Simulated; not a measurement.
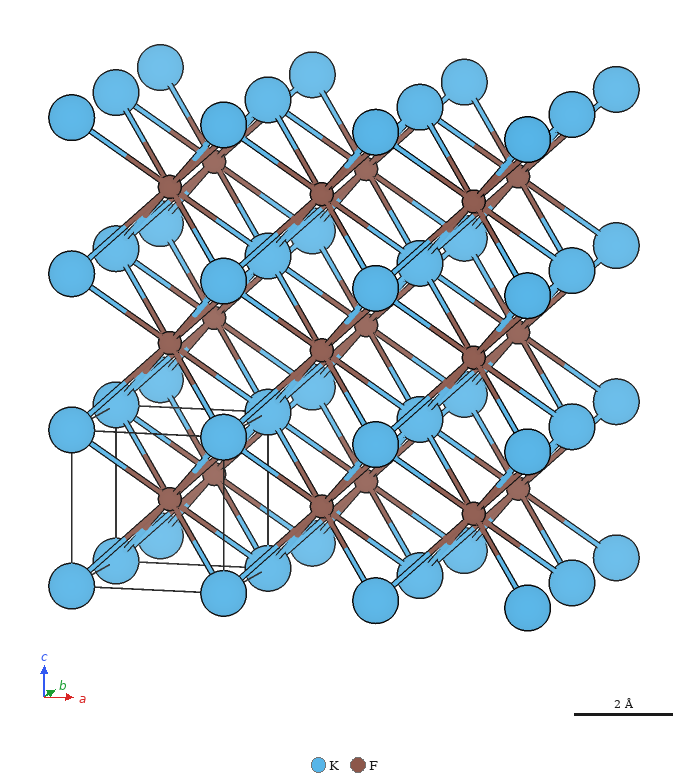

*The structure as given in the input (ball-and-stick view of the cell of the calculation, repeated 3 × 2 × 3, seen slightly off an axis).*

Near neighbours in the crystal (not all of them lie inside the picture): K has 8 F at 2.82 Å; F has 8 K at 2.82 Å.

## Geometry relaxation, with input and output: KF (part 1 of 2)

The run: geometry relaxation of KF (Pm-3m, 2 atoms in the cell). Method and program: DFT, PBEsol, PAW with the program's default frozen-core files, scalar-relativistic, no spin polarisation.

The structure derives from a Materials Project entry. It belongs to a series of runs on one base structure; here: reactant 2 relaxed, PAW files.

The input
```yaml
crystal:
  lattice:
    - [3.258955, 0.0, 0.0]
    - [0.0, 3.258955, 0.0]
    - [0.0, 0.0, 3.258955]
  atoms:
    - { symbol: K, position: [0.0, 0.0, 0.0] }
    - { symbol: F, position: [0.5, 0.5, 0.5] }
kpoints:
  mp_grid: { grid: [9, 9, 9] }
scf:
  occupations: { method: fermi_dirac, width: 0.02 }
hamiltonian:
  xc: pbesol
  pseudopotentials: { kind: paw }
output:
  forces: true
  stress: true
  eigenvalues: true
  write_density: true
  write_potential: true
  elf: true
  volumetric_format: npy
relax:
  f_tol: 0.005
  max_steps: 50
  cell: {}
```

Run on 2 threads of Intel Xeon (Sapphire Rapids), 16 GiB of memory available, shared host.

Command:
```bash
dft run input.yaml --threads 2 --pin off --max-ram 5120MiB --backend cpu --events-out ev --progress --plain --runs-dir out
```

The program's output
```
Engine: dft, x86_64-unknown-linux-gnu
Pseudopotentials: kind: paw
Pseudopotential: K, paw, valence charge 9, recommended cutoff 420 eV (normal), K.paw
Pseudopotential: F, paw, valence charge 7, recommended cutoff 420 eV (normal), F.paw
Functional definition: PBEsol
  exchange = pbesol_x
  correlation = pbesol_c
Crystal: 2 atoms, lattice volume = 34.613 Å³
Basis set: ecut = 420 eV, 691 PW (Γ), exchange–correlation on 48×48×48 points (8 copies of the dense FFT grid, shifted against one another)
Bands: 12, of which v1, the nominal top of the filled ones, is band 8 counted from 1 (7 counted from 0)
Symmetry: 48 space group operations
Space group: Pm-3m (ITA 221), of the structure as read, at distance tolerance 3.3e-5 Å
k-points: 35 of 729
Non-local potential: K, projectors of the file, l = 0: 3, l = 1: 2, l = 2: 2
Non-local potential: F, projectors of the file, l = 0: 2, l = 1: 2, l = 2: 1
PAW form: soft (Blöchl's): semilocal exchange-correlation on the pseudo side does not see the compensation charge
PAW frozen core: K, regenerated for the run's functional, and the local potential with it (the file was generated under x = pbe(κ = 0.804, μ = 0.2195149727645171), c = pbe(β = 0.06672455060314922))
PAW frozen core: F, regenerated for the run's functional, and the local potential with it (the file was generated under x = pbe(κ = 0.804, μ = 0.2195149727645171), c = pbe(β = 0.06672455060314922))
PAW one-centre angular grid: K, 110 points (default); XC on 64 Gauss nodes
PAW one-centre angular grid: F, 110 points (default); XC on 64 Gauss nodes
Initial density: superposition of atomic densities (neutral atoms: chi_scale 0, normalization atom), corrected by the library's trained network
Initial wavefunctions: pseudopotential atomic-orbital guess
Functional: x = pbesol(κ = 0.804, μ = 0.12345679012345678), c = pbesol(β = 0.046)
SCF iter   1: F=—  HF=-2318.931817 eV  |F-HF|=—  |Δ(HF+E_count)|=         —  Δρ=1.18e-2  dr2=3.36e-2  ethr=1.77e-3  ⟨swp⟩=6.3  Hψ=2774  notcnv=0
preconditioner: auto → none  [insulator: Δε(μ)=5.919 eV  Ē_g=17.454 eV  σ=0.020 eV  W_gap=1.00  n_scr=6 (ndim 8)  ℏωp=23.6 eV  f_vac=0.000  D(μ)=0.00/eV (n_scr^D=0)  ε∞_Penn≈2.8]
SCF iter   2: F=—  HF=-2318.923367 eV  |F-HF|=—  |Δ(HF+E_count)|=   8.45e-3  Δρ=6.71e-3  dr2=8.98e-3  ethr=2.10e-4  ⟨swp⟩=2.0  Hψ=1083  notcnv=0
SCF iter   3: F=—  HF=-2318.920842 eV  |F-HF|=—  |Δ(HF+E_count)|=   2.52e-3  Δρ=9.67e-4  dr2=2.54e-4  ethr=5.61e-5  ⟨swp⟩=2.0  Hψ=769  notcnv=0
SCF iter   4: F=—  HF=-2318.920836 eV  |F-HF|=—  |Δ(HF+E_count)|=   6.37e-6  Δρ=3.31e-4  dr2=1.51e-5  ethr=1.58e-6  ⟨swp⟩=2.2  Hψ=630  notcnv=0
SCF iter   5: F=—  HF=-2318.920769 eV  |F-HF|=—  |Δ(HF+E_count)|=   6.65e-5  Δρ=8.11e-5  dr2=2.05e-6  ethr=9.41e-8  ⟨swp⟩=2.0  Hψ=665  notcnv=0
SCF iter   6: F=-2318.920769 eV  HF=-2318.920769 eV  |F-HF|=3.08e-8  |Δ(HF+E_count)|=   9.73e-8  Δρ=1.65e-5  dr2=8.87e-8  ethr=6.25e-10  ⟨swp⟩=5.1  Hψ=2219  notcnv=0
SCF 1 converged in 6 iterations: F = -2318.920769 eV  dr2 = 8.87e-8
  greatest PAW one-centre occupation: 0.986 electrons in one spin orbital (limit 2), on the K atom at site 0 (counted from 0), in its partial waves of l = 0
relax step   1: F+E_penalty+E_count = -2318.92076900 eV  Δ(F+E_penalty+E_count) = +0.000e0 eV  max|allowed force component| = 1.123e-28 eV/Å  Δτ_max = 0.0000 Å  P = -2.470 GPa  Ω = 34.613 Å³  (6 SCF iters, dr2 threshold 1.00e-7 eV, accepted)
Crystal: 2 atoms, lattice volume = 31.815 Å³
Basis set: ecut = 420 eV, 619 PW (Γ), exchange–correlation on 48×48×48 points (8 copies of the dense FFT grid, shifted against one another)
Initial density: handed on by an earlier stage of this run
Initial wavefunctions: those handed on with the density
iter 1 solved again at ethr=1.60e-4 eV; its pass at ethr=3.10e-3 eV (dr2=2.56e-2 eV) is discarded
SCF iter   1: F=—  HF=-2318.954430 eV  |F-HF|=—  |Δ(HF+E_count)|=         —  Δρ=8.29e-3  dr2=2.55e-2  ethr=1.60e-4  ⟨swp⟩=1.0  Hψ=3083  notcnv=0
preconditioner: auto → none  [insulator: Δε(μ)=6.485 eV  Ē_g=17.791 eV  σ=0.020 eV  W_gap=1.00  n_scr=6 (ndim 8)  ℏωp=24.6 eV  f_vac=0.000  D(μ)=0.00/eV (n_scr^D=0)  ε∞_Penn≈2.9]
SCF iter   2: F=—  HF=-2318.948623 eV  |F-HF|=—  |Δ(HF+E_count)|=   5.81e-3  Δρ=7.92e-3  dr2=9.20e-3  ethr=1.59e-4  ⟨swp⟩=2.3  Hψ=815  notcnv=0
SCF iter   3: F=—  HF=-2318.946132 eV  |F-HF|=—  |Δ(HF+E_count)|=   2.49e-3  Δρ=1.63e-3  dr2=3.57e-4  ethr=5.75e-5  ⟨swp⟩=2.0  Hψ=704  notcnv=0
SCF iter   4: F=—  HF=-2318.945994 eV  |F-HF|=—  |Δ(HF+E_count)|=   1.37e-4  Δρ=1.89e-4  dr2=3.74e-6  ethr=2.23e-6  ⟨swp⟩=2.5  Hψ=678  notcnv=0
SCF iter   5: F=—  HF=-2318.945951 eV  |F-HF|=—  |Δ(HF+E_count)|=   4.33e-5  Δρ=3.30e-5  dr2=1.53e-7  ethr=1.25e-9  ⟨swp⟩=9.4  Hψ=2975  notcnv=0
SCF iter   6: F=-2318.945952 eV  HF=-2318.945952 eV  |F-HF|=9.75e-10  |Δ(HF+E_count)|=   2.76e-7  Δρ=1.73e-6  dr2=2.34e-10  ethr=9.56e-10  ⟨swp⟩=5.0  Hψ=2210  notcnv=0
SCF 2 converged in 6 iterations: F = -2318.945952 eV  dr2 = 2.34e-10
  greatest PAW one-centre occupation: 0.987 electrons in one spin orbital (limit 2), on the K atom at site 0 (counted from 0), in its partial waves of l = 0
relax step   2: F+E_penalty+E_count = -2318.94595152 eV  Δ(F+E_penalty+E_count) = -2.518e-2 eV  max|allowed force component| = 1.026e-29 eV/Å  Δτ_max = 0.0000 Å  P = +0.569 GPa  Ω = 31.815 Å³  energy of the carried Pulay correction = +6.763e-3 eV  (6 SCF iters, dr2 threshold 2.00e-7 eV, accepted)
Crystal: 2 atoms, lattice volume = 32.304 Å³
iter 1 solved again at ethr=4.08e-6 eV; its pass at ethr=3.10e-3 eV (dr2=6.53e-4 eV) is discarded
SCF iter   1: F=—  HF=-2318.945823 eV  |F-HF|=—  |Δ(HF+E_count)|=         —  Δρ=1.45e-3  dr2=8.16e-4  ethr=4.08e-6  ⟨swp⟩=2.4  Hψ=2938  notcnv=0
preconditioner: auto → none  [insulator: Δε(μ)=6.651 eV  Ē_g=17.864 eV  σ=0.020 eV  W_gap=1.00  n_scr=6 (ndim 8)  ℏωp=24.4 eV  f_vac=0.000  D(μ)=0.00/eV (n_scr^D=0)  ε∞_Penn≈2.9]
SCF iter   2: F=—  HF=-2318.945628 eV  |F-HF|=—  |Δ(HF+E_count)|=   1.95e-4  Δρ=1.40e-3  dr2=2.92e-4  ethr=4.08e-6  ⟨swp⟩=2.0  Hψ=805  notcnv=0
SCF iter   3: F=—  HF=-2318.945551 eV  |F-HF|=—  |Δ(HF+E_count)|=   7.73e-5  Δρ=2.86e-4  dr2=1.27e-5  ethr=1.83e-6  ⟨swp⟩=2.0  Hψ=583  notcnv=0
SCF iter   4: F=—  HF=-2318.945495 eV  |F-HF|=—  |Δ(HF+E_count)|=   5.55e-5  Δρ=4.10e-5  dr2=1.87e-7  ethr=1.25e-9  ⟨swp⟩=6.1  Hψ=2817  notcnv=0
SCF iter   5: F=-2318.945495 eV  HF=-2318.945495 eV  |F-HF|=1.36e-8  |Δ(HF+E_count)|=   9.28e-8  Δρ=6.41e-6  dr2=6.34e-9  ethr=1.17e-9  ⟨swp⟩=5.0  Hψ=2195  notcnv=0
SCF 3 converged in 5 iterations: F = -2318.945495 eV  dr2 = 6.34e-9
relax step   3: F+E_penalty+E_count = -2318.94549532 eV  Δ(F+E_penalty+E_count) = +4.562e-4 eV  max|allowed force component| = 3.813e-30 eV/Å  Δτ_max = 0.0000 Å  P = -0.059 GPa  Ω = 32.304 Å³  energy of the carried Pulay correction = +5.540e-3 eV  (5 SCF iters, dr2 threshold 2.00e-7 eV, accepted)
Crystal: 2 atoms, lattice volume = 32.258 Å³
iter 1 solved again at ethr=3.78e-8 eV; its pass at ethr=3.10e-3 eV (dr2=6.04e-6 eV) is discarded
SCF iter   1: F=—  HF=-2318.945671 eV  |F-HF|=—  |Δ(HF+E_count)|=         —  Δρ=1.36e-4  dr2=7.27e-6  ethr=3.78e-8  ⟨swp⟩=2.7  Hψ=2881  notcnv=0
preconditioner: auto → none  [insulator: Δε(μ)=6.614 eV  Ē_g=17.847 eV  σ=0.020 eV  W_gap=1.00  n_scr=6 (ndim 8)  ℏωp=24.5 eV  f_vac=0.000  D(μ)=0.00/eV (n_scr^D=0)  ε∞_Penn≈2.9]
SCF iter   2: F=—  HF=-2318.945620 eV  |F-HF|=—  |Δ(HF+E_count)|=   5.13e-5  Δρ=1.31e-4  dr2=2.48e-6  ethr=3.78e-8  ⟨swp⟩=2.0  Hψ=665  notcnv=0
SCF iter   3: F=—  HF=-2318.945619 eV  |F-HF|=—  |Δ(HF+E_count)|=   6.70e-7  Δρ=2.64e-5  dr2=1.11e-7  ethr=1.55e-8  ⟨swp⟩=2.0  Hψ=593  notcnv=0
SCF iter   4: F=-2318.945619 eV  HF=-2318.945619 eV  |F-HF|=4.98e-10  |Δ(HF+E_count)|=   5.49e-8  Δρ=3.95e-6  dr2=1.66e-9  ethr=5.35e-11  ⟨swp⟩=5.0  Hψ=2151  notcnv=0
SCF 4 converged in 4 iterations: F = -2318.945619 eV  dr2 = 1.66e-9
relax step   4: F+E_penalty+E_count = -2318.94561883 eV  Δ(F+E_penalty+E_count) = -1.235e-4 eV  max|allowed force component| = 2.679e-30 eV/Å  Δτ_max = 0.0000 Å  P = -0.002 GPa  Ω = 32.258 Å³  energy of the carried Pulay correction = +5.655e-3 eV  (4 SCF iters, dr2 threshold 8.56e-9 eV, accepted)
Initial wavefunctions: pseudopotential atomic-orbital guess (no wavefunctions were taken with the density)
iter 1 solved again at ethr=2.14e-6 eV; its pass at ethr=3.10e-3 eV (dr2=3.42e-4 eV) is discarded
SCF iter   1: F=—  HF=-2318.941997 eV  |F-HF|=—  |Δ(HF+E_count)|=         —  Δρ=4.79e-4  dr2=1.04e-5  ethr=2.14e-6  ⟨swp⟩=2.3  Hψ=3683  notcnv=0
preconditioner: auto → none  [insulator: Δε(μ)=6.618 eV  Ē_g=17.849 eV  σ=0.020 eV  W_gap=1.00  n_scr=6 (ndim 8)  ℏωp=24.5 eV  f_vac=0.000  D(μ)=0.00/eV (n_scr^D=0)  ε∞_Penn≈2.9]
SCF iter   2: F=—  HF=-2318.941953 eV  |F-HF|=—  |Δ(HF+E_count)|=   4.37e-5  Δρ=2.09e-4  dr2=4.33e-6  ethr=6.51e-8  ⟨swp⟩=2.0  Hψ=665  notcnv=0
SCF iter   3: F=—  HF=-2318.941956 eV  |F-HF|=—  |Δ(HF+E_count)|=   2.79e-6  Δρ=1.20e-4  dr2=1.02e-6  ethr=2.71e-8  ⟨swp⟩=2.0  Hψ=545  notcnv=0
SCF iter   4: F=—  HF=-2318.941956 eV  |F-HF|=—  |Δ(HF+E_count)|=   4.21e-8  Δρ=9.18e-6  dr2=6.80e-9  ethr=6.40e-9  ⟨swp⟩=2.0  Hψ=665  notcnv=0
SCF iter   5: F=—  HF=-2318.941956 eV  |F-HF|=—  |Δ(HF+E_count)|=   7.64e-9  Δρ=1.26e-6  dr2=1.66e-10  ethr=4.25e-11  ⟨swp⟩=2.0  Hψ=525  notcnv=0
SCF iter   6: F=-2318.941956 eV  HF=-2318.941956 eV  |F-HF|=1.82e-12  |Δ(HF+E_count)|=  2.45e-10  Δρ=1.09e-7  dr2=1.49e-12  ethr=1.00e-12  ⟨swp⟩=5.0  Hψ=1614  notcnv=0
SCF 5 converged in 6 iterations: F = -2318.941956 eV  dr2 = 1.49e-12
relax step   5: F+E_penalty+E_count = -2318.94195626 eV  Δ(F+E_penalty+E_count) = +3.663e-3 eV  max|allowed force component| = 5.703e-30 eV/Å  Δτ_max = 0.0000 Å  P = -0.256 GPa  Ω = 32.258 Å³  stress off target by 2.56e-1 GPa  SCF on the basis re-selected at this cell (its energy is not comparable with the rows above)  (6 SCF iters)
basis re-selected at this cell: Δ(F+E_penalty+E_count) = +3.663e-3 eV, ΔP = -0.255 GPa vs the last step (what re-selecting the basis moved, of the pressure what is left beyond the Pulay correction that the steps carried, after the strain that the cell walked since its last selection, with what the two solves' SCF thresholds leave and, on support functions, any second-order correction that the steps lacked; it is no measure of the basis error at this ecutwfc). This SCF's stress stands 2.56e-1 GPa from its target on what of the cell is left free (relax.cell.stress_tol is 5.00e-2 GPa) and its largest allowed force component is 5.70e-30 eV/Å (relax.f_tol is 5.00e-3 eV/Å): not within both, so this SCF does not close the relaxation
Crystal: 2 atoms, lattice volume = 32.051 Å³
iter 1 solved again at ethr=7.55e-7 eV; its pass at ethr=3.10e-3 eV (dr2=1.21e-4 eV) is discarded
SCF iter   1: F=—  HF=-2318.942727 eV  |F-HF|=—  |Δ(HF+E_count)|=         —  Δρ=6.09e-4  dr2=1.43e-4  ethr=7.55e-7  ⟨swp⟩=2.7  Hψ=2941  notcnv=0
preconditioner: auto → none  [insulator: Δε(μ)=6.649 eV  Ē_g=17.867 eV  σ=0.020 eV  W_gap=1.00  n_scr=6 (ndim 8)  ℏωp=24.5 eV  f_vac=0.000  D(μ)=0.00/eV (n_scr^D=0)  ε∞_Penn≈2.9]
SCF iter   2: F=—  HF=-2318.942644 eV  |F-HF|=—  |Δ(HF+E_count)|=   8.24e-5  Δρ=5.87e-4  dr2=4.99e-5  ethr=7.55e-7  ⟨swp⟩=2.0  Hψ=714  notcnv=0
SCF iter   3: F=—  HF=-2318.942631 eV  |F-HF|=—  |Δ(HF+E_count)|=   1.33e-5  Δρ=1.24e-4  dr2=2.24e-6  ethr=3.12e-7  ⟨swp⟩=2.0  Hψ=585  notcnv=0
SCF iter   4: F=-2318.942630 eV  HF=-2318.942630 eV  |F-HF|=8.93e-9  |Δ(HF+E_count)|=   8.78e-7  Δρ=1.72e-5  dr2=3.00e-8  ethr=1.03e-9  ⟨swp⟩=5.4  Hψ=2371  notcnv=0
SCF 6 converged in 4 iterations: F = -2318.942630 eV  dr2 = 3.00e-8
relax step   6: F+E_penalty+E_count = -2318.94263021 eV  Δ(F+E_penalty+E_count) = -6.739e-4 eV  max|allowed force component| = 1.012e-29 eV/Å  Δτ_max = 0.0000 Å  P = +0.009 GPa  Ω = 32.051 Å³  energy of the carried Pulay correction = +5.134e-4 eV  (4 SCF iters, dr2 threshold 1.64e-7 eV, accepted)
iter 1 solved again at ethr=2.56e-6 eV; its pass at ethr=3.10e-3 eV (dr2=4.10e-4 eV) is discarded
SCF iter   1: F=—  HF=-2318.942236 eV  |F-HF|=—  |Δ(HF+E_count)|=         —  Δρ=3.65e-5  dr2=6.54e-8  ethr=2.56e-6  ⟨swp⟩=2.3  Hψ=3703  notcnv=0
eigensolver tolerance schedule: the retry pair's looser diagonalisation over-reported the residual by 6271.55 of it (diagonalisation noise at an unbounded share of the residual, at the tolerance the schedule requests for it); recorded, not acted on — ethr = c·dr2/N_el stays at c = 1.0e-1
preconditioner: auto → none  [insulator: Δε(μ)=6.667 eV  Ē_g=17.876 eV  σ=0.020 eV  W_gap=1.00  n_scr=6 (ndim 8)  ℏωp=24.5 eV  f_vac=0.000  D(μ)=0.00/eV (n_scr^D=0)  ε∞_Penn≈2.9]
SCF iter   2: F=—  HF=-2318.942186 eV  |F-HF|=—  |Δ(HF+E_count)|=   4.94e-5  Δρ=1.72e-5  dr2=2.11e-8  ethr=4.09e-10  ⟨swp⟩=2.6  Hψ=750  notcnv=0
SCF iter   3: F=—  HF=-2318.942186 eV  |F-HF|=—  |Δ(HF+E_count)|=   2.86e-8  Δρ=8.68e-6  dr2=1.19e-8  ethr=1.32e-10  ⟨swp⟩=2.0  Hψ=657  notcnv=0
SCF iter   4: F=—  HF=-2318.942186 eV  |F-HF|=—  |Δ(HF+E_count)|=   1.95e-9  Δρ=1.51e-6  dr2=4.10e-10  ethr=7.41e-11  ⟨swp⟩=2.0  Hψ=665  notcnv=0
SCF iter   5: F=-2318.942186 eV  HF=-2318.942186 eV  |F-HF|=2.09e-11  |Δ(HF+E_count)|=  3.96e-11  Δρ=2.74e-7  dr2=9.47e-12  ethr=1.00e-12  ⟨swp⟩=3.9  Hψ=1765  notcnv=0
SCF 7 converged in 5 iterations: F = -2318.942186 eV  dr2 = 9.47e-12
relax step   7: F+E_penalty+E_count = -2318.94218633 eV  Δ(F+E_penalty+E_count) = +4.439e-4 eV  max|allowed force component| = 2.353e-29 eV/Å  Δτ_max = 0.0000 Å  P = -0.010 GPa  Ω = 32.051 Å³  stress off target by 1.02e-2 GPa  SCF on the basis re-selected at this cell (its energy is not comparable with the rows above)  (5 SCF iters)
```

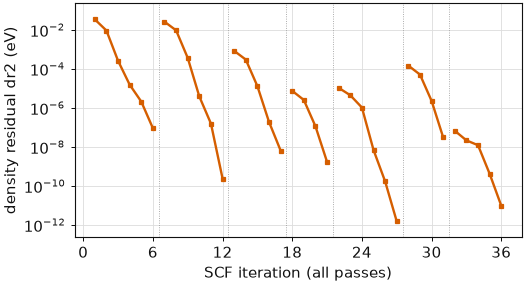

*Convergence of the self-consistent field: density residual dr2 against the SCF iteration. The dotted lines part the SCF passes of the relaxation: geometry steps, rejected trials and re-solves on a re-selected basis.*

The 7 passes take 4 to 6 iterations each, 36 in all.

Time and hardware: the run behind this (2 atoms in its input) needed 3.2 s on 2 threads of Intel Xeon Platinum 8488C (Sapphire Rapids). The machine was shared, and the program was a development build.
